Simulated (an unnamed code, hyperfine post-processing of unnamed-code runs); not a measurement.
# 7Li NMR of paramagnetic Li2MnP2O7, part 2 of 2

Wanted: contact shifts and dipolar anisotropies of 7Li, 31P and 17O in paramagnetic Li2MnP2O7 at 340 K.

DFT, PBEsol+U, plane-wave PAW, default files, collinear spin, scalar-relativistic.

So far: The structure; All moments parallel.

### 3. One ion reversed at a time

Above the ordering point the moments are not free: their couplings set the Weiss constant, which scales every shift. Reversing one ion measures these couplings, and shows at once how much of each shift that ion sends.

input.yaml

```yaml
crystal:
  lattice:
    - [6.816450345, 0.0, 0.0]
    - [0.0023288883, 7.2551717826, 0.0]
    - [3.4054422573, 3.6261283594, 6.5342325233]
  atoms:
    - { symbol: Mn, position: [0.999511736, 0.9994053569, 0.9997410752], spin: -4.1 }
    - { symbol: Mn, position: [0.0005478362, 0.4990865625, 0.0002624357], spin: 4.1 }
    - { symbol: P, position: [0.2032058688, 0.6376357668, 0.224658415] }
    - { symbol: P, position: [0.5723109077, 0.1379347078, 0.2245308069] }
    - { symbol: P, position: [0.4276967615, 0.8624419263, 0.7754740004] }
    - { symbol: P, position: [0.7968009357, 0.362318253, 0.7753417084] }
    - { symbol: O, position: [0.9302405387, 0.1916853331, 0.7663881113] }
    - { symbol: O, position: [0.3027080718, 0.0416550244, 0.7667360358] }
    - { symbol: O, position: [0.0697899296, 0.4581415817, 0.2335734977] }
    - { symbol: O, position: [0.6974497316, 0.3082214336, 0.2332818197] }
    - { symbol: O, position: [0.3024292202, 0.6921897129, 0.7667626419] }
    - { symbol: O, position: [0.9309975987, 0.5408550649, 0.7669410899] }
    - { symbol: O, position: [0.0689882792, 0.8078248191, 0.2331111833] }
    - { symbol: O, position: [0.6974277824, 0.9588055888, 0.2332099593] }
    - { symbol: O, position: [0.3323825588, 0.0586544128, 0.3831241586] }
    - { symbol: O, position: [0.2845966026, 0.5587018198, 0.3833465165] }
    - { symbol: O, position: [0.7154247596, 0.4421303431, 0.6166467191] }
    - { symbol: O, position: [0.6676169307, 0.9415821227, 0.6168685869] }
    - { symbol: O, position: [0.4193767151, 0.7499129691, 0.0001091357] }
    - { symbol: O, position: [0.5806252969, 0.2501337334, -0.0001064196] }
    - { symbol: Li, position: [0.2351585616, 0.235469202, 0.5293890012] }
    - { symbol: Li, position: [0.7646887855, 0.2648326396, 0.4706552602] }
    - { symbol: Li, position: [0.2352931174, 0.7353498444, 0.5297007003] }
    - { symbol: Li, position: [0.7647324735, 0.7650327813, 0.4702525606] }
magnetization:
  spin_polarized: true
kpoints:
  mp_grid: { grid: [4, 4, 4] }
scf:
  lower_state_search: "off"
  occupations: { method: fermi_dirac, width: 0.02 }
hamiltonian:
  xc: pbesol
  hubbard: [{ species: Mn, l: d, u_eff: 3.9 }]
output:
  efg:
    contact_densities: true
    quadrupole_moments_barn: { Mn: 0.33, O: -0.02558, Li: -0.0401 }
  forces: false
```

The run is started by

```console
> dft run input.yaml --threads 4 --pin off --max-ram 16384MiB --backend cpu --events-out ev --progress --plain --runs-dir out
```

The program printed:

```text
[a pick of lines, long numbers rounded; other set-up, energy and force rows are left out]
[...]
atom   1  Mn V_zz =   +17.109961   η = 0.0440   by run symmetry: allowed   C_q = +136.5266 MHz
[...]
atom   2  Mn V_zz =   +17.102628   η = 0.0436   by run symmetry: allowed   C_q = +136.4681 MHz
[...]
atom   3  P  V_zz =    +4.972438   η = 0.6627   by run symmetry: allowed
[...]
atom   4  P  V_zz =    +4.974766   η = 0.6625   by run symmetry: allowed
[...]
atom   5  P  V_zz =    +4.973840   η = 0.6629   by run symmetry: allowed
[...]
atom   6  P  V_zz =    +4.972291   η = 0.6628   by run symmetry: allowed
[...]
atom   7  O  V_zz =    +8.379649   η = 0.5078   by run symmetry: allowed   C_q = -5.1830 MHz
[...]
atom   8  O  V_zz =    +8.379744   η = 0.5077   by run symmetry: allowed   C_q = -5.1831 MHz
[...]
atom   9  O  V_zz =    +8.382524   η = 0.5073   by run symmetry: allowed   C_q = -5.1848 MHz
[...]
atom  14  O  V_zz =    +8.380061   η = 0.5080   by run symmetry: allowed   C_q = -5.1832 MHz
[...]
atom  15  O  V_zz =    +8.059745   η = 0.1536   by run symmetry: allowed   C_q = -4.9851 MHz
[...]
atom  16  O  V_zz =    +8.058001   η = 0.1542   by run symmetry: allowed   C_q = -4.9840 MHz
[...]
atom  17  O  V_zz =    +8.057748   η = 0.1542   by run symmetry: allowed   C_q = -4.9839 MHz
[...]
atom  18  O  V_zz =    +8.058903   η = 0.1536   by run symmetry: allowed   C_q = -4.9846 MHz
[...]
atom  19  O  V_zz =   +12.883670   η = 0.5307   by run symmetry: allowed   C_q = -7.9688 MHz
[...]
atom  20  O  V_zz =   +12.883866   η = 0.5307   by run symmetry: allowed   C_q = -7.9689 MHz
[...]
atom  21  Li V_zz =    +0.175539   η = 0.9371   by run symmetry: allowed   C_q = -0.1702 MHz
[...]
atom  22  Li V_zz =    +0.175739   η = 0.9386   by run symmetry: allowed   C_q = -0.1704 MHz
[...]
atom  23  Li V_zz =    +0.177600   η = 0.9247   by run symmetry: allowed   C_q = -0.1722 MHz
[...]
atom  24  Li V_zz =    +0.177391   η = 0.9234   by run symmetry: allowed   C_q = -0.1720 MHz
[...]
Occupation matrices written to <dir>
```

The job ended after 2.2 min (4 threads of Arm Neoverse V1, shared host; peak memory 2.4 GiB).

The parallel state has -19375.8605 eV at zero smearing. Each flip reverses one ion with all its periodic images. It gives an energy and, by half the change of the contact field, the share of that set of ions in each shift at 340 K (ppm; atoms of one site can get unlike shares):

| atom reversed | energy (eV) | change (meV) | Li | P | O(1) | O(2) | O(3) | O(4) |
| --- | --- | --- | --- | --- | --- | --- | --- | --- |
| Mn1 | -19375.8911 | -30.6 | 4.4 / 4.9 / 111 / 113 | 3610 / 3620 / 3630 | 146 / 147 / 13200 | 146 / 147 / 13300 | 761 / 762 / 763 / 764 | 308 / 310 |
| Mn2 | -19375.8911 | -30.6 | 4.3 / 4.8 / 111 / 113 | 3620 / 3630 | 146 / 13200 / 13300 | 147 / 13300 | 761 / 762 / 763 / 764 | 308 / 311 |

In mean-field theory Θ = ΔE (S + 1) / (6 S k_B), as a plain mean over the flips, not weighted by how often each ion occurs: Θ = -83 K. Couplings between an ion and its own images are missing, but in this cell they lie beyond the nearest magnetic neighbours. Θ = 0 is used for the shifts.

### 4. Cost against result

Spin transfer to the ligands hangs on how far the functional delocalises the open shell, so other levels show how much the fields depend on it.

Contact fields (T) with all moments parallel; times on 4 threads of Arm Neoverse V1, shared host. Each level takes the cutoff that its files ask for.

| level | moment (μB) | time | Li | P | O(1) | O(2) | O(3) | O(4) |
| --- | --- | --- | --- | --- | --- | --- | --- | --- |
| PBEsol +U Mn 3.9 eV | 10.00 | 2.5 min | 0.0252 | 1.57 | 2.90 | 2.91 | 0.331 | 0.134 |
| r2SCAN | 10.00 | 4.9 min | 0.0188 | 1.72 | 4.23 | 4.25 | 0.409 | 0.104 |
| PBEsol | 9.99 | 2.7 min | 0.0354 | 1.88 | 3.73 | 3.75 | 0.444 | 0.168 |

### 5. From fields to shifts

The shift is δ = B · g μB (S + 1) / (3 k_B (T − Θ)) with g = 2; at 340 K and Θ = 0 K one tesla gives 4610 ppm. The anisotropy is a sum over point dipoles on the Mn ions, scaled alike; on atoms bound to Mn, spin in their own p shell adds an anisotropy that this leaves out.

| site | nucleus | δ_iso (ppm) | with the calculated Θ | reduced anisotropy (ppm) | asymmetry |
| --- | --- | --- | --- | --- | --- |
| Li | 7Li | 116 | 93 | 1620 | 0.07 |
| P | 31P | 7250 | 5820 | 1310 | 0.83 |
| O(1) | 17O | 13400 | 10700 | 4710 | 0.25 |
| O(2) | 17O | 13400 | 10800 | 4710 | 0.25 |
| O(3) | 17O | 1530 | 1230 | 527 | 0.82 |
| O(4) | 17O | 619 | 497 | 1700 | 0.71 |

The reduced anisotropy is δ_zz − δ_iso, with zz the principal value farthest from δ_iso. The Weiss constant adds its own doubt: exchange couplings from semilocal functionals with a U can miss even their sign, and a Θ lower by 100 K would lower every shift by 23 %.

7Li MAS at 11.7 T (193.6 MHz), 60 kHz, 340 K; contact and dipolar shift alone, no orbital or quadrupolar part; lines under 1.5 % of the strongest are left out. Lines of the NMR spectrum (strongest = 100):

| position (ppm) | label | intensity |
| --- | --- | --- |
| -1123.3 | Li -4 | 5.0 |
| -813.4 | Li -3 | 29 |
| -503.5 | Li -2 | 100 |
| -193.6 | Li -1 | 89 |
| 116.3 | Li centre | 49 |
| 426.1 | Li +1 | 11 |
| 736.0 | Li +2 | 51 |
| 1045.9 | Li +3 | 34 |
| 1355.8 | Li +4 | 27 |
| 1665.7 | Li +5 | 10 |
| 1975.6 | Li +6 | 3.6 |

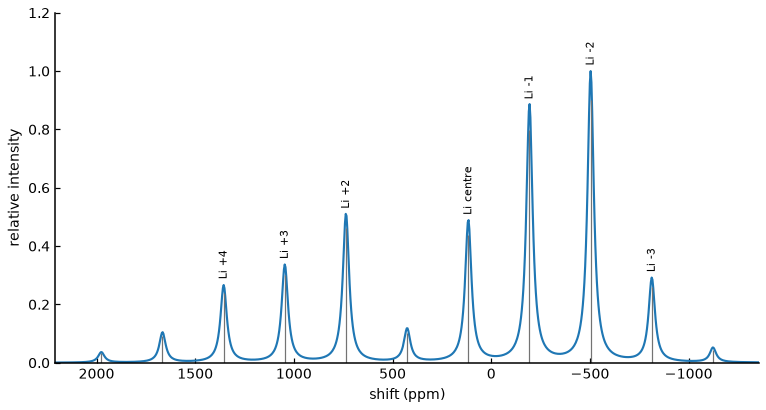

The NMR spectrum, broadened with Lorentzians of width 39 ppm; bars mark the lines.

31P MAS at 11.7 T (201.8 MHz), 60 kHz, 340 K; contact and dipolar shift alone, no orbital or quadrupolar part; lines under 1.5 % of the strongest are left out. NMR lines, with heights relative to the strongest:

| position (ppm) | label | intensity |
| --- | --- | --- |
| 5759.4 | P -5 | 4.4 |
| 6056.7 | P -4 | 17 |
| 6353.9 | P -3 | 46 |
| 6651.2 | P -2 | 75 |
| 6948.5 | P -1 | 100 |
| 7245.7 | P centre | 86 |
| 7543.0 | P +1 | 73 |
| 7840.2 | P +2 | 62 |
| 8137.5 | P +3 | 52 |
| 8434.8 | P +4 | 21 |
| 8732.0 | P +5 | 6.8 |
| 9029.3 | P +6 | 1.6 |

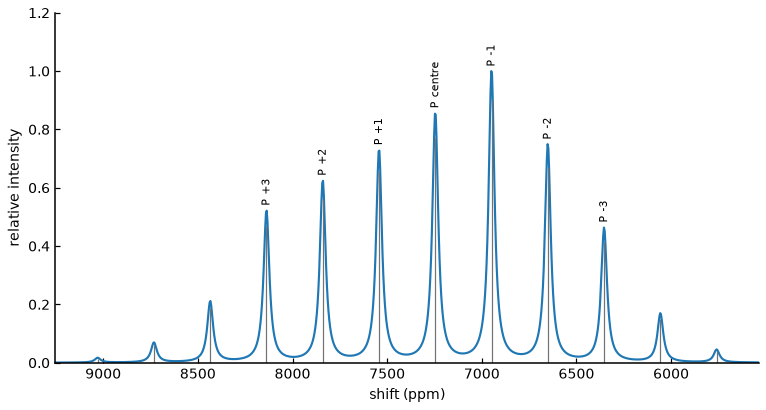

The NMR spectrum, broadened with Lorentzians of width 37 ppm; bars mark the lines.

### 6. Summary of results

```json
{
 "spin of Mn": "2.50",
 "Weiss constant, mean field (rough, not used)": "-83 K",
 "7Li contact shift at 340 K, Θ = 0 K": "116 ppm",
 "31P contact shift at 340 K, Θ = 0 K": "7250 ppm",
 "17O contact shift at 340 K, Θ = 0 K": "13400, 13400, 1530, 619 ppm"
}
```

In words: At 340 K the Mn moments shift 7Li on Li by 116 ppm, 31P on P by 7250 ppm, 17O on O(1) by 13400 ppm, 17O on O(2) by 13400 ppm, 17O on O(3) by 1530 ppm and 17O on O(4) by 619 ppm, scaled with a pure Curie law. No measured Weiss constant is at hand, and the one from single flips is too rough to scale with, so the shifts are given for a pure Curie law; each 30 K of Θ would move them by about 9 %. The calculated Θ of -83 K would multiply them by 0.80. Over the levels shown that keep the moment, the field at Li runs from 0.0188 T (r2SCAN) to 0.0354 T (PBEsol). 1 further run of this session (trial settings, or flips that did not finish) is not shown. All this holds only well above the ordering temperature and the strongest exchange, neither of which is computed. The orbital (chemical) shift and the pseudocontact shift from g anisotropy are not included. For anions bound to the magnetic ion the point-dipole anisotropy lacks the spin in their own p orbitals, and their lines are broad and relax fast. The dipole sum is for a spherical crystallite; bulk susceptibility, which broadens real lines, and quadrupolar couplings are left out.

[Logs are printed without paths, hosts, clocks, repeated set-up lines and the standing remarks that a program may print on its own settings, such as how far it seeks lower states.]

[Hosts, paths, dates, database ids (printed as entryN), source tags and the programs' standing remarks are cut or masked in the printed files.]
